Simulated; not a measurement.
# Angle-resolved view of bilayer T-MgBr2, part 2 of 3

Wanted: the bands by layer, the work function or ionisation potential, and valence spectra of bilayer T-MgBr2.

DFT, PBEsol, plane-wave PAW, default files, scalar-relativistic (the session's first sound run).

So far, gap on the k-mesh (eV): step 2 (relaxation) 4.64.

## (3) Bands by layer

The main run: bands along the zone's path, each state's share in the top and middle regions, the DOS and the planar potential.

File input.yaml:

```yaml
crystal:
  lattice:
    - [3.8099999998, 0.0, 0.0]
    - [-1.9049999999, 3.2995567882, 0.0]
    - [0.0, 0.0, 24.39]
  atoms:
    - { symbol: Br, position: [0.3333333333, 0.6666666667, 0.6850466596] }
    - { symbol: Mg, position: [0.0, 0.0, 0.6235589657] }
    - { symbol: Br, position: [0.6666666667, 0.3333333333, 0.5623396975] }
    - { symbol: Br, position: [0.3333333333, 0.6666666667, 0.4376603025] }
    - { symbol: Mg, position: [0.0, 0.0, 0.3764410343] }
    - { symbol: Br, position: [0.6666666667, 0.3333333333, 0.3149533404] }
kpoints:
  mp_grid: { grid: [12, 12, 1] }
scf:
  occupations: { method: fermi_dirac, width: 0.02 }
  n_extra_bands: 10
hamiltonian:
  xc: pbesol
  pseudopotentials: { kind: paw }
output:
  forces: true
  write_potential: true
  volumetric_format: []
  efg: { contact_densities: true }
  dos:
    projected: true
    de: 0.05
    e_range: [-30, 12]
    method: { smearing: { sigma: 0.12, scheme: gaussian } }
  eigenstates:
    kpoints:
      - [0.33333333, 0.33333333, 0.0]
      - [0.31666667, 0.31666667, 0.0]
      - [0.3, 0.3, 0.0]
      - [0.28333333, 0.28333333, 0.0]
      - [0.26666667, 0.26666667, 0.0]
      - [0.25, 0.25, 0.0]
      # [... 40 more points ...]
      - [0.36666667, 0.26666667, 0.0]
      - [0.35, 0.3, 0.0]
    e_range: [-8.0, 6.0]
    unfold:
      supercell_matrix: [[1, 0, 0], [0, 1, 0], [0, 0, 1]]
      layers:
        axis: 3
        edges: [0.150951, 0.407051, 0.407902, 0.592098, 0.592949, 0.849048]
```

Started as:

```
$ dft run input.yaml --threads 4 --pin off --max-ram 10240MiB --backend cpu --events-out ev --progress --plain --runs-dir out
```

Numbers of over 12 decimals in the logs are rounded to 6 here.

What it wrote:

```text
[...]
Crystal: 6 atoms, lattice volume = 306.614 Å³
Basis set: ecut = 420 eV, 5973 PW (Γ), exchange–correlation on 54×54×360 points (8 copies of the dense FFT grid, shifted against one another)
Bands: 34, of which v1, the nominal top of the filled ones, is band 24 counted from 1 (23 counted from 0)
Symmetry: 12 space group operations
[...]
k-points: 19 of 144
[...]
SCF iter   1: F=—  HF=-14779.002589 eV  |F-HF|=—  |Δ(HF+E_count)|=         —  Δρ=1.41e-3  dr2=6.20e-3  ethr=1.77e-3  ⟨swp⟩=12.0  Hψ=4240  notcnv=0  defer=3
[...]
SCF iter   7: F=-14779.002724 eV  HF=-14779.002724 eV  |F-HF|=1.51e-9  |Δ(HF+E_count)|=   1.68e-8  Δρ=1.86e-6  dr2=2.22e-8  ethr=2.08e-10  ⟨swp⟩=23.4  Hψ=5751  notcnv=0
SCF 1 converged in 7 iterations: F = -14779.002724 eV  dr2 = 2.22e-8
[...]
NSCF: frozen V_eff on 48 k-points
SCF converged after 7 iterations
Free energy (F): -14779.002724 eV
[...]
Internal energy: -14779.002724 eV  (E = F + TS)
E sigma→0 (E₀):  -14779.002724 eV
Fermi energy:    0.126350 eV
[...]
--- Forces (eV/Å), atoms counted from 1 ---
  atom   1  Br    -0.00000000     0.00000000     0.04551023
  atom   2  Mg     0.00000000     0.00000000     0.04308896
  atom   3  Br     0.00000000    -0.00000000     0.03403873
  atom   4  Br     0.00000000     0.00000000    -0.03403873
  atom   5  Mg    -0.00000000    -0.00000000    -0.04308896
  atom   6  Br    -0.00000000    -0.00000000    -0.04551023
  max |Σ_I F_I| component: 1.86e-17 eV/Å
--- PAW observables at the nuclei: V_zz in 10²¹ V/m², potentials from the cell's mean, atoms counted from 1 ---
  atom   1  Br V_zz =    -3.410805   η = 0.0000   by run symmetry: allowed
            electrostatic potential = -4900.422892 V   contact ρ = 292711.345984 e/Å³
  atom   2  Mg V_zz =    +0.112188   η = 0.0000   by run symmetry: allowed
            electrostatic potential = -1093.195526 V   contact ρ = 7762.074348 e/Å³
  atom   3  Br V_zz =    -3.678438   η = 0.0000   by run symmetry: allowed
            electrostatic potential = -4900.392437 V   contact ρ = 292711.956909 e/Å³
  atom   4  Br V_zz =    -3.678438   η = 0.0000   by run symmetry: allowed
            electrostatic potential = -4900.392437 V   contact ρ = 292711.956909 e/Å³
  atom   5  Mg V_zz =    +0.112188   η = 0.0000   by run symmetry: allowed
            electrostatic potential = -1093.195526 V   contact ρ = 7762.074348 e/Å³
  atom   6  Br V_zz =    -3.410805   η = 0.0000   by run symmetry: allowed
            electrostatic potential = -4900.422892 V   contact ρ = 292711.345984 e/Å³
--- Band table (eV; the first three rows and the last of 19) ---
  k-point 0: bands = [... 20 lower, -2.2825, -2.2825, -2.2228, -2.2228, 2.4208, 3.0504, 3.7359, 3.7381, ... 6 higher]
  k-point 1: bands = [... 20 lower, -2.4548, -2.3100, -2.2386, -2.2258, 2.7370, 3.2890, 4.0319, 4.0372, ... 6 higher]
  k-point 2: bands = [... 20 lower, -2.7145, -2.3948, -2.2992, -2.2593, 3.4112, 3.7429, 4.5692, 4.6018, ... 6 higher]
  k-point 18: bands = [... 20 lower, -3.1190, -3.1190, -2.7063, -2.7063, 3.8994, 4.4488, 5.5515, 5.5515, ... 6 higher]
```

Wall time 8.8 s (4 threads of Arm Neoverse V2, shared host); peak memory 0.73 GiB.

This step gave:

* free energy: -14779.0027 eV
* Fermi energy: 0.1263 eV
* gap on the k-mesh: 4.644 eV
* zero of energy: valence-band maximum
* share of occupied states in no projected shell: 0.0117 of the occupied states in the window
* ionisation potential, upper face: 7.336 eV
* ionisation potential, lower face: 7.336 eV

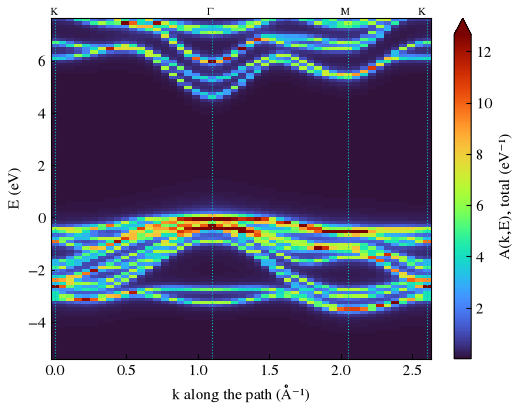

A(k,E), total over k along the path and E. Zero: valence-band maximum.

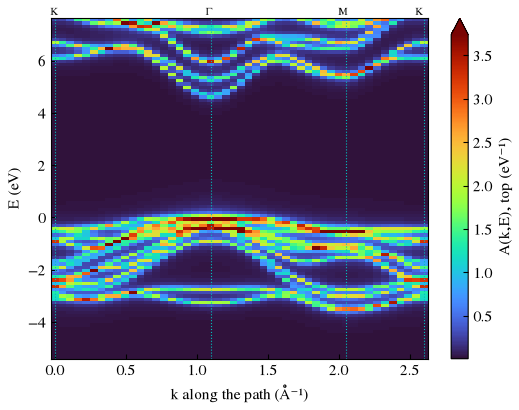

A(k,E), top over k along the path and E. Zero: valence-band maximum.

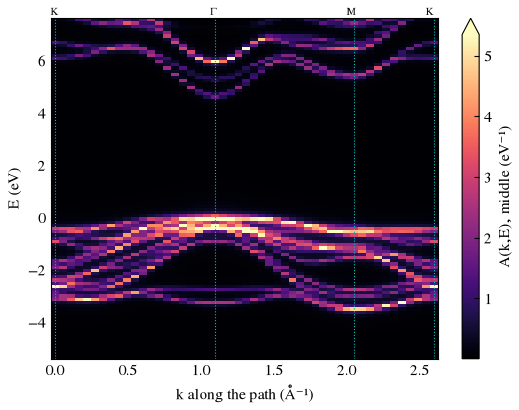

A(k,E), middle over k along the path and E. Zero: valence-band maximum.

Peaks of A(k,E) at the labelled points: for each region the eleven nearest the zero at most, each over 6 % of that point's highest, and the highest may be left out; weight and spread sum the levels within three half widths or 0.3 eV, so near peaks share levels. Peaks of the spectral function, the first 40 of 93 rows:

```csv
point,weight on,E (eV),A (1/eV),weight near the peak,rms spread of levels (eV)
K,total,-3.09,7.192,2,0.077
K,total,-2.95,7.306,2,0.077
K,total,-2.65,13.34,5,0.215
K,total,-2.37,13.23,4,0.14
K,total,-1.95,6.86,2,0.112
K,total,-1.73,6.665,2,0.112
K,total,-0.89,12.85,2,0
K,total,-0.49,12.69,2,0
K,total,6.13,6.313,1,0
K,total,6.67,6.432,1,0
K,top,-3.09,1.889,0.581,0.077
K,top,-2.95,2.306,0.581,0.077
K,top,-2.65,3.301,1.53,0.225
K,top,-2.37,4.691,1.204,0.138
K,top,-1.95,2.114,0.561,0.111
K,top,-1.73,1.708,0.561,0.111
K,top,-0.89,4.278,0.668,0
K,top,-0.49,3.516,0.552,0
K,top,6.13,2.152,0.341,0
K,top,6.67,2.442,0.38,0
K,middle,-3.09,3.378,0.828,0.076
K,middle,-2.95,2.661,0.828,0.076
K,middle,-2.65,6.665,1.92,0.194
K,middle,-2.37,3.803,1.575,0.134
K,middle,-1.95,2.616,0.872,0.111
K,middle,-1.73,3.225,0.872,0.111
K,middle,-0.89,4.24,0.656,0
K,middle,-0.49,5.593,0.885,0
K,middle,6.13,1.981,0.314,0
K,middle,6.67,1.526,0.236,0
Γ,total,-3.27,6.442,1,0
Γ,total,-2.75,6.451,1,0
Γ,total,-0.91,6.709,1,0
Γ,total,-0.41,17.39,4,0.039
Γ,total,-0.35,17.62,7,0.157
Γ,total,-0.05,23.29,7,0.139
Γ,total,4.65,6.361,1,0
Γ,total,5.27,6.448,1,0
Γ,total,5.97,12.37,2,0.001
Γ,total,7.09,6.633,2,0.092
```

The DOS has structure finer than the step of the table below, so its rows give means over 2 eV, whole bins alone (the curve runs from -15.6 to 8.42 eV). Peaks (eV: height): total -13.0: 17.8, -3.1: 7.39, -0.5: 16.0, 7.6: 7.75; Br 4p -2.8: 6.47, -0.5: 15.8; Br 4s -13.0: 17.5; Mg 3s -13.5: 0.659, -3.2: 1.19, 5.6: 1.46, 6.1: 2.69; Mg 3p* 6.7: 3.95, 7.6: 7.31.

* holds the states left over by the projection beside any projected weight of its own. The DOS by E, zero at the valence-band maximum; means over each step; values in states/eV/cell:

```csv
E (eV),total,Br 4p,Br 4s,Mg 3s,Mg 3p*
-14,2.69,0.0184,2.47,0.195,7.1e-5
-12,1.31,0.00450,1.30,0.0108,2.2e-5
-10,0,0,0,0,0
-8,0,0,0,0,0
-6,0,0,0,0,0
-4,1.42,1.13,0.0367,0.244,0.0104
-2,5.57,5.25,0.0591,0.141,0.119
0,5.01,4.94,0.00642,0.00822,0.0574
2,0,0,0,0,0
4,0.0340,0.00532,0.00666,0.0196,0.00238
6,2.89,0.397,0.101,1.07,1.32
```

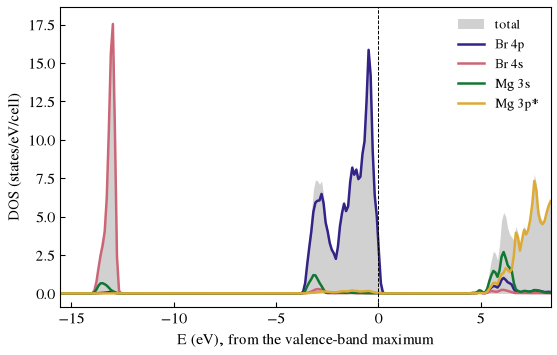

DOS against E.

This run's widths, added to any smearing of the DOS itself: Gaussian 0.2 eV, Lorentzian 0.1 eV plus 0.03 an eV of depth. Table of intensity by binding energy, zero at the valence-band maximum; values in % of the maximum within 13 eV:

```csv
binding energy (eV),21.2 eV,150 eV,1486.7 eV,5414.7 eV
-1,1.02,0.761,1.07,0.548
0,30.0,20.5,30.1,14.6
1,62.8,43.8,62.7,30.4
2,28.4,20.1,28.7,14.1
3,42.1,35.5,46.1,24.2
4,2.07,1.79,2.31,1.24
5,0.538,0.560,0.688,0.426
6,0.270,0.390,0.441,0.325
7,0.166,0.374,0.388,0.334
8,0.113,0.440,0.426,0.413
9,0.0828,0.611,0.563,0.591
10,0.0632,1.01,0.901,0.993
11,0.0499,2.14,1.88,2.13
12,-,7.95,6.92,7.93
13,-,103,89.5,103
14,-,15.1,13.1,14.9
15,-,2.76,2.41,2.74
```

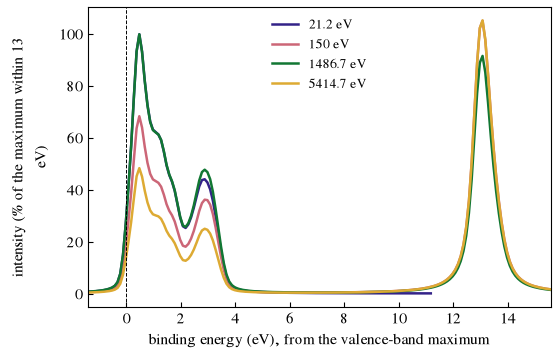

Intensity against binding energy.

Maxima picked by a test of local sharpness, so broad peaks and shoulders can be missing; peaks within 0.45 eV of a curve's cut are left out. Valence peaks, by row:

```
photon energy (eV)  binding energy (eV)  height (% of the maximum within 13 eV)  main shell  its share (%)
              21.2                2.851                                   44.11       Br 4p          99.55
              21.2               0.4508                                     100       Br 4p          99.99
               150                13.05                                   105.7       Br 4s          98.78
               150                2.901                                   36.23       Br 4p          81.44
               150               0.4508                                   68.34       Br 4p          99.11
              1487                13.05                                   92.01       Br 4s          99.19
              1487                2.851                                   47.67       Br 4p           91.9
              1487               0.4508                                     100       Br 4p          99.73
              5415                13.05                                   105.8       Br 4s          99.64
              5415                2.901                                   24.94       Br 4p          84.15
              5415               0.4508                                   48.37       Br 4p          99.41
```

The planar mean, electrostatic potential oscillates, so the rows of the table below give means over windows of 1 Å about each position, cut where the curve ends. Its maxima inside the range that stand out by 2 % of the span (Å: eV): 8.5: -0.713, 9.9: -0.938, 12.2: 6.66, 14.5: -0.938, 15.9: -0.713. Its minima: 7.7: -7.32, 9.2: -5.40, 10.6: -7.32, 13.8: -7.32, 15.2: -5.40, 16.7: -7.32.

From the valence-band maximum. Planar mean, electrostatic potential against z; means over each step:

```
z (Å)  planar mean, electrostatic potential (eV)
    0                                       7.34
    1                                       7.34
    2                                       7.34
    3                                       7.34
    4                                       7.34
    5                                       7.32
    6                                       7.03
    7                                       1.05
    8                                      -4.98
    9                                      -3.58
   10                                      -3.21
   11                                      -3.38
   12                                       6.07
   13                                       1.40
   14                                      -5.22
   15                                      -3.51
   16                                      -3.03
   17                                      -3.70
   18                                       6.24
   19                                       7.29
   20                                       7.33
   21                                       7.34
   22                                       7.34
   23                                       7.34
   24                                       7.34
```

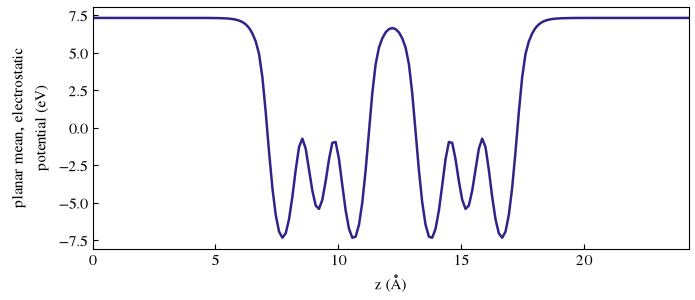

Planar mean, electrostatic potential, plotted against z.

The intensity has structure finer than the step of the table below, so its rows give means over 2 eV, whole bins alone (the curve runs from -15.6 to 1.42 eV). Peaks (eV: height): Br K-beta valence -1.0: 100.0; Br K-beta valence, E along x -1.1: 99.4; Br K-beta valence, E along y -1.1: 99.4; Br K-beta valence, E along z -0.8: 102; Br L3-N1 -13.1: 99.9.

Shapes are the site's partial DOS without matrix elements, which overweights lines from ligand s bands. Intensity against emission energy less the core level's binding energy, zero at the valence-band maximum; means over each step; values in % of the unpolarised maximum:

```
emission energy less the core level's binding energy (eV)  Br K-beta valence  Br K-beta valence, E along x  Br K-beta valence, E along y  Br K-beta valence, E along z  Br L3-N1  Mg L2,3
                                                      -14               1.66                          1.61                          1.61                          1.77      53.1     16.2
                                                      -12               2.26                          2.22                          2.22                          2.33      43.7     3.50
                                                      -10               3.29                          3.30                          3.30                          3.26      6.45    0.282
                                                       -8               5.68                          5.75                          5.75                          5.55      2.35    0.146
                                                       -6               12.5                          12.7                          12.7                          12.0      1.31    0.211
                                                       -4               39.4                          40.3                          40.3                          37.5      1.86     23.5
                                                       -2               85.4                          86.6                          86.6                          82.9      1.95     15.5
                                                        0               74.4                          72.0                          72.0                          79.2     0.671     1.00
```

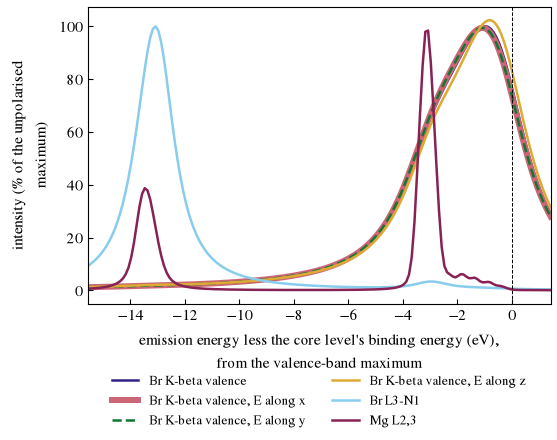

Intensity, plotted against emission energy less the core level's binding energy.

Window up to 8.4 eV. Shell moments, by row:

| element | shell | occupied states an atom | centre of occupied part (eV) | rms width of occupied part (eV) | centre up to the window's top (eV) | rms width up to the window's top (eV) |
| --- | --- | --- | --- | --- | --- | --- |
| Br | 4s | 1.934 | -12.84 | 1.694 | -12.29 | 3.6 |
| Br | 4p | 5.67 | -1.451 | 1.139 | -1.123 | 1.93 |
| Mg | 3s | 0.599 | -6.552 | 4.988 | 1.895 | 6.679 |
| Mg | 3p* | 0.187 | -1.559 | 0.9164 | 7.158 | 1.799 |

Shapes are the site's partial DOS without matrix elements, which overweights lines from ligand s bands. Emission peaks, by row:

```csv
line,energy (eV),height (%)
Br K-beta valence,-1.001,100
"Br K-beta valence, E along x",-1.101,99.4
"Br K-beta valence, E along y",-1.101,99.4
"Br K-beta valence, E along z",-0.8008,102.3
Br L3-N1,-13.1,100
"Mg L2,3",-13.45,38.84
"Mg L2,3",-3.101,100
"Mg L2,3",-1.851,6.233
```

Table of broadened DOS, unweighted empty DOS by E, zero at the valence-band maximum; read off at these points:

```csv
E (eV),"broadened DOS, unweighted empty DOS (states/eV/cell)"
4.00,5.9e-4
4.50,0.0406
5.00,0.269
5.50,1.74
6.00,3.85
6.27,4.32
6.50,4.00
7.00,3.91
7.50,5.68
7.67,6.07
```

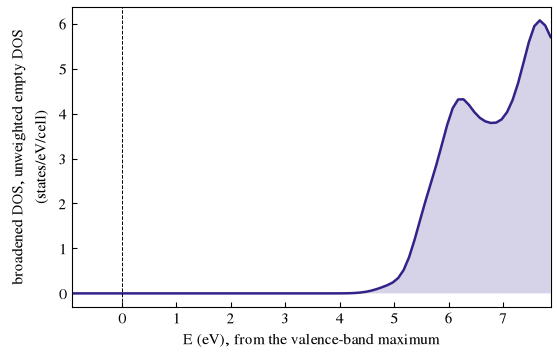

Broadened DOS, unweighted empty DOS, plotted against E.

Recipe: projected DOS times atomic cross section and asymmetry factor (linear light, 0° from the polarisation), occupied states only, Fermi edge at 300 K, a Lorentzian width of 0.1 eV growing by 0.03 eV per eV of binding energy, and a resolution of 0.2 eV. Each atom is damped by exp[−depth/(λ cos θ)], θ = 30° from the normal, λ from the universal curve. Curves are cut 10 eV under the photon energy, above any shell that the free atom's threshold puts out of reach, or at the lower edge of the window: 11.2 eV at 21.2 eV, 15.6 eV at 150 eV, 15.6 eV at 1486.7 eV and 15.6 eV at 5414.7 eV. A star in tables and legends marks shells that hold the states left over by the projection (1.2 % of the filled ones), a stand-in for orbitals that the files don't project on. Matrix elements of the solid and inelastic losses aren't modelled, nor non-dipole terms, which matter above 3 keV.

Share of each shell in the spectrum's area (%), by photon energy:

```csv
shell,21.2 eV,150 eV,1486.7 eV,5414.7 eV
Br 4s,0.0,47.2,35.7,57.1
Br 4p,99.8,50.1,63.5,42.4
Mg 3s,0.1,2.4,0.8,0.6
```

Regions along c: top from 14.5 to 20.7 Å, middle from 9.9 to 14.4 Å.

States with weight above 0.08 nearest the zero at K of the zone, within the window kept, -3.5 to 7.6 eV (levels that the program groups as degenerate share a row):

| E (eV) | weight, total | weight, top | weight, middle |
| --- | --- | --- | --- |
| -3.10 | 1.00 | 0.26 | 0.48 |
| -2.94 | 1.00 | 0.33 | 0.34 |
| -2.65 | 2.00 | 0.48 | 1.02 |
| -2.37 | 2.00 | 0.72 | 0.56 |
| -1.94 | 1.00 | 0.31 | 0.38 |
| -1.72 | 1.00 | 0.25 | 0.49 |
| -0.90 | 2.00 | 0.67 | 0.66 |
| -0.48 | 2.00 | 0.55 | 0.89 |
| 6.12 | 1.00 | 0.34 | 0.31 |
| 6.67 | 1.00 | 0.38 | 0.24 |

States with weight above 0.08 nearest the zero at Γ of the zone, within the window kept, -3.5 to 7.6 eV (levels that the program groups as degenerate share a row):

```csv
E (eV),"weight, total","weight, top","weight, middle"
-3.27,1.00,0.29,0.40
-2.75,1.00,0.39,0.23
-0.91,1.00,0.34,0.32
-0.42,2.00,0.41,1.18
-0.34,2.00,0.58,0.83
-0.09,1.00,0.28,0.42
-0.06,2.00,0.70,0.60
0.00,2.00,0.53,0.94
4.64,1.00,0.30,0.38
5.27,1.00,0.39,0.21
```

States with weight above 0.08 nearest the zero at M of the zone, within the window kept, -3.5 to 7.6 eV (levels that the program groups as degenerate share a row):

```
E (eV)  weight, total  weight, top  weight, middle
 -3.03           1.00         0.35            0.29
 -2.77           1.00         0.30            0.40
 -1.53           1.00         0.29            0.42
 -1.25           1.00         0.23            0.54
 -1.11           1.00         0.32            0.36
 -1.09           1.00         0.37            0.25
 -0.65           1.00         0.26            0.48
 -0.59           1.00         0.33            0.33
 -0.54           1.00         0.33            0.34
 -0.39           1.00         0.24            0.51
```

The largest force component on a free atom is 0.046 eV/Å, a little over the usual target of 0.03 eV/Å.

(Continued in part 3 of 3.)

[Logs are printed without paths, hosts, clocks, repeated set-up lines and the standing remarks that a program may print on its own settings, such as how far it seeks lower states.]

[Hosts, paths, dates, database ids (printed as entryN), source tags and the programs' standing remarks are cut or masked in the printed files.]

[Maps of the electrostatic potential energy from the program leave out the sawtooth potential of an applied field or a dipole correction, so their vacuum need not be flat; work functions include it.]
